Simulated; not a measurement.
# Ba2CuWO6 (I4/m): the volume at zero pressure, part 4 of 4

Aim: the volume at which the pressure of Ba2CuWO6 (I4/m) vanishes.

DFT PBE+U (U_eff = 4 eV on Cu 3d), scalar-relativistic, plane waves, PAW. Earlier steps stand in the parts before.

## Step 5: Volume adjusted, run 4

Contents of input.yaml:

```yaml
crystal:
  lattice:
    - [-2.8057049096, 2.8057049096, 4.3708242365]
    - [2.8057049096, -2.8057049096, 4.3708242365]
    - [2.8057049096, 2.8057049096, -4.3708242365]
  atoms:
    - { symbol: Ba, position: [0.75, 0.25, 0.5] }
    - { symbol: Ba, position: [0.25, 0.75, 0.5] }
    - { symbol: Cu, position: [0.0, 0.0, 0.0], spin: 0.75 }
    - { symbol: W, position: [0.5, 0.5, 0.0] }
    - { symbol: O, position: [0.2479099137, 0.260510662, 0.5084205757] }
    - { symbol: O, position: [0.260510662, 0.7520900863, 0.0126007484] }
    - { symbol: O, position: [0.7520900863, 0.739489338, 0.4915794243] }
    - { symbol: O, position: [0.739489338, 0.2479099137, 0.9873992516] }
    - { symbol: O, position: [0.2781209704, 0.2781209704, 0.0] }
    - { symbol: O, position: [0.7218790296, 0.7218790296, 0.0] }
basis:
  ecutwfc: 420
  ecutrho_ratio: 4
kpoints:
  mp_grid: { grid: [6, 6, 6] }
hamiltonian:
  xc: pbe
  hubbard:
    sites:
      - { species: Cu, l: d, u_eff: 4.0, starting_ns: start.occupation_matrices }
    ns_hold: { iters: 6 }
scf:
  occupations: { method: gaussian, width: 0.05 }
  lower_state_search: "off"
output:
  forces: true
  stress: true
  eigenvalues: true
  populations: true
magnetization:
  spin_polarized: true
relax:
  f_tol: 0.01
  max_steps: 40
  cell: { stress_tol: 0.1, fix: [volume] }
```

start.occupation_matrices holds the open shells' occupation matrices from the neighbouring geometry.

Launch:

```
$ dft run input.yaml --threads 8 --pin off --max-ram 22528MiB --backend cpu --events-out ev --progress --plain --runs-dir out
```

The log of the run, cut to the lines that bear on the results:

```text
Warning: RAYON_NUM_THREADS=8 ignored (pool sized by the plan → 8); use --threads N
Ba: projections on atomic orbitals take those of the free atom [Kr 4d10] 5s2 5p6 6s2, of charge +0.00 (hamiltonian.pseudopotentials.projection_atoms); the dataset's partial waves leave at most 9.7e-6 of an orbital's norm unspanned inside its sphere
[...]
    - { symbol: O, position: [0.7187637135282088, 0.7187637135282088, 1.2632865828683765e-19] }
--- Löwdin populations: 10 sites ---
  site symbol       q [e]    m [muB]
     0     Ba      8.2445    -0.0009
     1     Ba      8.2445    -0.0009
     2     Cu     17.8426     0.6214
     3      W     12.3282     0.0154
     4      O      6.9025     0.0891
     5      O      6.9025     0.0891
     6      O      6.9025     0.0891
     7      O      6.9025     0.0891
     8      O      6.9555     0.0008
     9      O      6.9555     0.0008
  spilling = 0.009203 (of n_electrons = 89.000000)
```

Wall time 64 s (8 threads of AMD EPYC 7R43 (Zen 3), shared host); peak memory 1.2 GiB.

The steps of the relaxation:

```csv
step,energy from step 1 (meV/atom),largest force component (eV/Å),pressure (GPa),volume (Å³/atom)
1,0.0,0.447,-0.42,13.763
2,-1.4,0.037,0.73,13.763
3,-1.5,0.028,0.80,13.763
4,-1.6,0.005,0.86,13.763
5,-1.6,0.004,0.86,13.763
6,-1.6,0.007,0.83,13.763
7,-1.6,0.008,0.83,13.763
```

Step 1 is the start. Step 7 repeats the geometry before it on a plane-wave basis chosen anew for the final cell, which leaves the energy as it was.

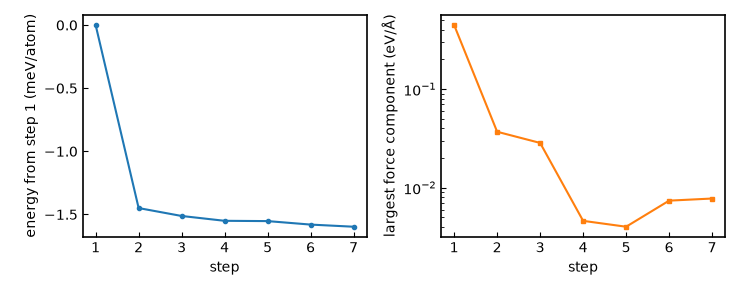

Energy and largest force along the relaxation.

This gives: volume 13.763 Å³/atom, pressure 0.83 GPa, gap on the mesh 0.62 eV, moments in the atoms' spheres Cu 0.68; O 0.07 μB.

## Step 6: Volume adjusted, run 5

Contents of input.yaml:

```yaml
crystal:
  lattice:
    - [-2.8025140288, 2.8025140288, 4.4128776391]
    - [2.8025140288, -2.8025140288, 4.4128776391]
    - [2.8025140288, 2.8025140288, -4.4128776391]
  atoms:
    - { symbol: Ba, position: [0.75, 0.25, 0.5] }
    - { symbol: Ba, position: [0.25, 0.75, 0.5] }
    - { symbol: Cu, position: [0.0, 0.0, 0.0], spin: 0.74 }
    - { symbol: W, position: [0.5, 0.5, 0.0] }
    - { symbol: O, position: [0.2533344205, 0.2557675846, 0.5091020051] }
    - { symbol: O, position: [0.2557675846, 0.7466655795, 0.0024331641] }
    - { symbol: O, position: [0.7466655795, 0.7442324154, 0.4908979949] }
    - { symbol: O, position: [0.7442324154, 0.2533344205, 0.9975668359] }
    - { symbol: O, position: [0.2812362865, 0.2812362865, 0.0] }
    - { symbol: O, position: [0.7187637135, 0.7187637135, 0.0] }
basis:
  ecutwfc: 420
  ecutrho_ratio: 4
kpoints:
  mp_grid: { grid: [6, 6, 6] }
hamiltonian:
  xc: pbe
  hubbard:
    sites:
      - { species: Cu, l: d, u_eff: 4.0, starting_ns: start.occupation_matrices }
    ns_hold: { iters: 6 }
scf:
  occupations: { method: gaussian, width: 0.05 }
  lower_state_search: "off"
output:
  forces: true
  stress: true
  eigenvalues: true
  populations: true
magnetization:
  spin_polarized: true
relax:
  f_tol: 0.01
  max_steps: 40
  cell: { stress_tol: 0.1, fix: [volume] }
```

The open shells start from the occupation matrices of the run at the neighbouring geometry (file start.occupation_matrices).

Launch:

```
$ dft run input.yaml --threads 8 --pin off --max-ram 22528MiB --backend cpu --events-out ev --progress --plain --runs-dir out
```

The log of the run, cut to the lines that bear on the results:

```text
Warning: RAYON_NUM_THREADS=8 ignored (pool sized by the plan → 8); use --threads N
Ba: projections on atomic orbitals take those of the free atom [Kr 4d10] 5s2 5p6 6s2, of charge +0.00 (hamiltonian.pseudopotentials.projection_atoms); the dataset's partial waves leave at most 9.7e-6 of an orbital's norm unspanned inside its sphere
[...]
    - { symbol: O, position: [0.7178491690221679, 0.7178491690221679, 1.9343385284492932e-21] }
--- Löwdin populations: 10 sites ---
  site symbol       q [e]    m [muB]
     0     Ba      8.2452    -0.0009
     1     Ba      8.2452    -0.0009
     2     Cu     17.8454     0.6195
     3      W     12.3264     0.0154
     4      O      6.9020     0.0896
     5      O      6.9020     0.0896
     6      O      6.9020     0.0896
     7      O      6.9020     0.0896
     8      O      6.9559     0.0008
     9      O      6.9559     0.0008
  spilling = 0.009192 (of n_electrons = 89.000000)
```

It took 35 s on 8 threads of AMD EPYC 7R43 (Zen 3), shared host; peak memory 1.2 GiB.

The steps of the relaxation:

```csv
step,energy from step 1 (meV/atom),largest force component (eV/Å),pressure (GPa),volume (Å³/atom)
1,0.0,0.124,-0.32,13.864
2,-0.1,0.013,0.03,13.864
3,-0.1,0.008,0.06,13.864
4,-0.1,0.008,0.06,13.864
```

Step 1 is the start. Step 4 repeats the geometry before it on a plane-wave basis chosen anew for the final cell, which leaves the energy as it was.

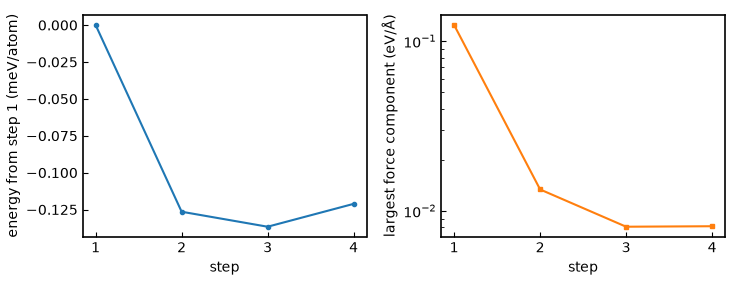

Energy (left) and largest force (right) by step.

Result: volume 13.864 Å³/atom, pressure 0.06 GPa, gap on the mesh 0.61 eV, moments in the atoms' spheres Cu 0.67; O 0.07 μB.

## Step 7: The same volume, run 6

Contents of input.yaml:

```yaml
crystal:
  lattice:
    - [-2.7992905373, 2.7992905373, 4.42304669]
    - [2.7992905373, -2.7992905373, 4.42304669]
    - [2.7992905373, 2.7992905373, -4.42304669]
  atoms:
    - { symbol: Ba, position: [0.75, 0.25, 0.5] }
    - { symbol: Ba, position: [0.25, 0.75, 0.5] }
    - { symbol: Cu, position: [0.0, 0.0, 0.0], spin: 0.74 }
    - { symbol: W, position: [0.5, 0.5, 0.0] }
    - { symbol: O, position: [0.2534974229, 0.2558459247, 0.5093433476] }
    - { symbol: O, position: [0.2558459247, 0.7465025771, 0.0023485018] }
    - { symbol: O, position: [0.7465025771, 0.7441540753, 0.4906566524] }
    - { symbol: O, position: [0.7441540753, 0.2534974229, 0.9976514982] }
    - { symbol: O, position: [0.282150831, 0.282150831, 0.0] }
    - { symbol: O, position: [0.717849169, 0.717849169, 0.0] }
basis:
  ecutwfc: 420
  ecutrho_ratio: 4
kpoints:
  mp_grid: { grid: [6, 6, 6] }
hamiltonian:
  xc: pbe
  hubbard: { sites: [{ species: Cu, l: d, u_eff: 4.0 }] }
scf:
  occupations: { method: gaussian, width: 0.05 }
  lower_state_search: "off"
output:
  forces: true
  stress: true
  eigenvalues: true
  populations: true
magnetization:
  spin_polarized: true
relax:
  f_tol: 0.01
  max_steps: 40
  cell: { stress_tol: 0.1, fix: [volume] }
checkpoint:
  read: start.run
  write: ck
  compress: false
  write_wavefunctions: false
  write_every: 100000
```

start.run is the folder with the converged state of an earlier run on this cell.

Launch:

```
$ dft run input.yaml --threads 8 --pin off --max-ram 22528MiB --backend cpu --events-out ev --progress --plain --runs-dir out
```

The log of the run, cut to the lines that bear on the results:

```text
Warning: checkpoint.read: spin seed differs: saved 95422224fd09…, current 7cfa795fa012…; the loaded state replaces the seed-built initial guess (but the starting_ns of a DFT+U solve that opens without the state's occupation matrices), so the run may converge into the producing seed's [...]
Warning: RAYON_NUM_THREADS=8 ignored (pool sized by the plan → 8); use --threads N
[...]
    - { symbol: O, position: [0.7441540753000001, 0.25349742290000005, 0.9976514982000002] }
    - { symbol: O, position: [0.28215083100000005, 0.28215083100000005, 0.0] }
    - { symbol: O, position: [0.717849169, 0.717849169, 0.0] }
--- Löwdin populations: 10 sites ---
  site symbol       q [e]    m [muB]
     0     Ba      8.2452    -0.0009
     1     Ba      8.2452    -0.0009
     2     Cu     17.8454     0.6195
     3      W     12.3264     0.0154
     4      O      6.9020     0.0896
     5      O      6.9020     0.0896
     6      O      6.9020     0.0896
     7      O      6.9020     0.0896
     8      O      6.9559     0.0008
     9      O      6.9559     0.0008
  spilling = 0.009192 (of n_electrons = 89.000000)
```

Wall time 11 s (8 threads of AMD EPYC 7R43 (Zen 3), shared host); peak memory 1.2 GiB.

The steps of the relaxation:

```csv
step,energy from step 1 (meV/atom),largest force component (eV/Å),pressure (GPa),volume (Å³/atom)
1,0.0,0.008,0.06,13.864
2,0.0,0.008,0.06,13.864
```

Step 1 is the start. Step 2 repeats the geometry before it on a plane-wave basis chosen anew for the final cell, which leaves the energy as it was.

In short: volume 13.864 Å³/atom, pressure 0.06 GPa, mesh gap 0.61 eV, moments in the atoms' spheres Cu 0.67; O 0.07 μB.

## Step 8: Next volume, run 7

input.yaml: that of step 7 with these lines changed.

```diff
@@ -2,5 +2,5 @@
   lattice:
-    - [-2.7992905373, 2.7992905373, 4.42304669]
-    - [2.7992905373, -2.7992905373, 4.42304669]
-    - [2.7992905373, 2.7992905373, -4.42304669]
+    - [-2.8030179592, 2.8030179592, 4.4289362398]
+    - [2.8030179592, -2.8030179592, 4.4289362398]
+    - [2.8030179592, 2.8030179592, -4.4289362398]
   atoms:
@@ -23,3 +23,6 @@
   xc: pbe
-  hubbard: { sites: [{ species: Cu, l: d, u_eff: 4.0 }] }
+  hubbard:
+    sites:
+      - { species: Cu, l: d, u_eff: 4.0, starting_ns: start.occupation_matrices }
+    ns_hold: { iters: 6 }
 scf:
@@ -38,7 +41 @@
   cell: { stress_tol: 0.1, fix: [volume] }
-checkpoint:
-  read: start.run
-  write: ck
-  compress: false
-  write_wavefunctions: false
-  write_every: 100000
```

The open shells start from the occupation matrices of the run at the neighbouring geometry (file start.occupation_matrices).

Launch:

```
$ dft run input.yaml --threads 8 --pin off --max-ram 22528MiB --backend cpu --events-out ev --progress --plain --runs-dir out
```

The log of the run, cut to the lines that bear on the results:

```text
Warning: RAYON_NUM_THREADS=8 ignored (pool sized by the plan → 8); use --threads N
Ba: projections on atomic orbitals take those of the free atom [Kr 4d10] 5s2 5p6 6s2, of charge +0.00 (hamiltonian.pseudopotentials.projection_atoms); the dataset's partial waves leave at most 9.7e-6 of an orbital's norm unspanned inside its sphere
[...]
    - { symbol: O, position: [0.7172531016296164, 0.7172531016296164, -9.669953852136424e-22] }
--- Löwdin populations: 10 sites ---
  site symbol       q [e]    m [muB]
     0     Ba      8.2455    -0.0009
     1     Ba      8.2455    -0.0009
     2     Cu     17.8469     0.6183
     3      W     12.3254     0.0154
     4      O      6.9016     0.0899
     5      O      6.9016     0.0899
     6      O      6.9016     0.0899
     7      O      6.9016     0.0899
     8      O      6.9564     0.0008
     9      O      6.9564     0.0008
  spilling = 0.009186 (of n_electrons = 89.000000)
```

Wall time 38 s (8 threads of AMD EPYC 7R43 (Zen 3), shared host); peak memory 1.2 GiB.

How the relaxation went:

```csv
step,energy from step 1 (meV/atom),largest force component (eV/Å),pressure (GPa),volume (Å³/atom)
1,0.0,0.063,-0.56,13.919
2,0.0,0.010,-0.37,13.919
3,0.0,0.004,-0.34,13.919
4,-0.1,0.004,-0.34,13.919
```

Step 1 is the start. Step 4 repeats the geometry before it on a plane-wave basis chosen anew for the final cell, which leaves the energy as it was.

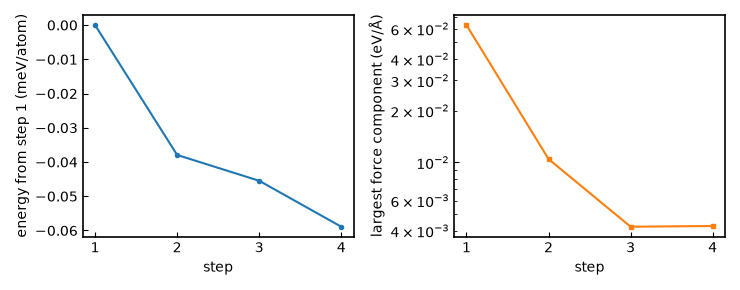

Energy and largest force along the relaxation.

In short: volume 13.919 Å³/atom, pressure -0.34 GPa, mesh gap 0.60 eV, moments in the atoms' spheres Cu 0.67; O 0.07 μB.

## Step 9: A new volume, run 8

Contents of input.yaml:

```yaml
crystal:
  lattice:
    - [-2.7973642107, 2.7973642107, 4.4319063079]
    - [2.7973642107, -2.7973642107, 4.4319063079]
    - [2.7973642107, 2.7973642107, -4.4319063079]
  atoms:
    - { symbol: Ba, position: [0.75, 0.25, 0.5] }
    - { symbol: Ba, position: [0.25, 0.75, 0.5] }
    - { symbol: Cu, position: [0.0, 0.0, 0.0], spin: 0.74 }
    - { symbol: W, position: [0.5, 0.5, 0.0] }
    - { symbol: O, position: [0.2535148643, 0.2557974384, 0.5093123028] }
    - { symbol: O, position: [0.2557974384, 0.7464851357, 0.0022825741] }
    - { symbol: O, position: [0.7464851357, 0.7442025616, 0.4906876972] }
    - { symbol: O, position: [0.7442025616, 0.2535148643, 0.9977174259] }
    - { symbol: O, position: [0.2827468984, 0.2827468984, 0.0] }
    - { symbol: O, position: [0.7172531016, 0.7172531016, 0.0] }
basis:
  ecutwfc: 420
  ecutrho_ratio: 4
kpoints:
  mp_grid: { grid: [6, 6, 6] }
hamiltonian:
  xc: pbe
  hubbard:
    sites:
      - { species: Cu, l: d, u_eff: 4.0, starting_ns: start.occupation_matrices }
    ns_hold: { iters: 6 }
scf:
  occupations: { method: gaussian, width: 0.05 }
  lower_state_search: "off"
output:
  forces: true
  stress: true
  eigenvalues: true
  populations: true
magnetization:
  spin_polarized: true
relax:
  f_tol: 0.01
  max_steps: 40
  cell: { stress_tol: 0.1, fix: [volume] }
```

The open shells start from the occupation matrices of the run at the neighbouring geometry (file start.occupation_matrices).

Launch:

```
$ dft run input.yaml --threads 8 --pin off --max-ram 22528MiB --backend cpu --events-out ev --progress --plain --runs-dir out
```

The log of the run, cut to the lines that bear on the results:

```text
Warning: RAYON_NUM_THREADS=8 ignored (pool sized by the plan → 8); use --threads N
Ba: projections on atomic orbitals take those of the free atom [Kr 4d10] 5s2 5p6 6s2, of charge +0.00 (hamiltonian.pseudopotentials.projection_atoms); the dataset's partial waves leave at most 9.7e-6 of an orbital's norm unspanned inside its sphere
[...]
    - { symbol: O, position: [0.7175586366032298, 0.7175586366032298, -1.9378995561936614e-21] }
--- Löwdin populations: 10 sites ---
  site symbol       q [e]    m [muB]
     0     Ba      8.2452    -0.0009
     1     Ba      8.2452    -0.0009
     2     Cu     17.8457     0.6190
     3      W     12.3262     0.0155
     4      O      6.9017     0.0897
     5      O      6.9017     0.0897
     6      O      6.9017     0.0897
     7      O      6.9017     0.0897
     8      O      6.9564     0.0008
     9      O      6.9564     0.0008
  spilling = 0.009191 (of n_electrons = 89.000000)
```

Run time: 29 s. Hardware: 8 threads of AMD EPYC 7R43 (Zen 3), shared host; peak memory 1.2 GiB.

How the relaxation went:

```csv
step,energy from step 1 (meV/atom),largest force component (eV/Å),pressure (GPa),volume (Å³/atom)
1,0.0,0.057,0.18,13.872
2,0.0,0.003,0.03,13.872
3,0.0,0.003,0.03,13.872
```

Step 1 is the start. Step 3 repeats the geometry before it on a plane-wave basis chosen anew for the final cell, which leaves the energy as it was.

In short: volume 13.872 Å³/atom, pressure 0.03 GPa, mesh gap 0.61 eV, moments in the atoms' spheres Cu 0.67; O 0.07 μB.

## Step 10: The runs together

```csv
run,functional,volume (Å³/atom),pressure (GPa),energy from the first of its functional (meV/atom),k mesh
1,PBE,13.369,5.23,0.0,4×4×4
2,PBE,13.369,5.23,-0.1,6×6×6
3,PBE,13.369,4.42,-2.1,6×6×6
4,PBE,13.763,0.83,-8.4,6×6×6
5,PBE,13.864,0.06,-8.7,6×6×6
6,PBE,13.864,0.06,-8.7,6×6×6
7,PBE,13.919,-0.34,-8.7,6×6×6
8,PBE,13.872,0.03,-8.7,6×6×6
```

## Step 11: Outcome

This closing draws on all 4 parts. Changes of volume or cell count from the first structure of part 1.

| quantity | value |
| --- | --- |
| volume | 13.872 Å³/atom |
| pressure | 0.03 GPa |
| conventional cell | a = 5.596 Å, b = 5.596 Å, c = 8.859 Å, α = 90.00°, β = 90.00°, γ = 90.00° |
| gap on the mesh | 0.61 eV |
| moments in the spheres | Cu 0.67; O 0.07 μB |

In words: The volume went from 13.37 to 13.87 Å³/atom (+3.8 %), where 0.03 GPa is left. Only the order of the starting moments is followed; others weren't tried in this session. Open d and f shells can converge to several self-consistent states; these numbers belong to the ones reached here. Spin–orbit coupling is left out, though the cell holds W; in elements this heavy it can shift levels and gaps by tenths of an eV.
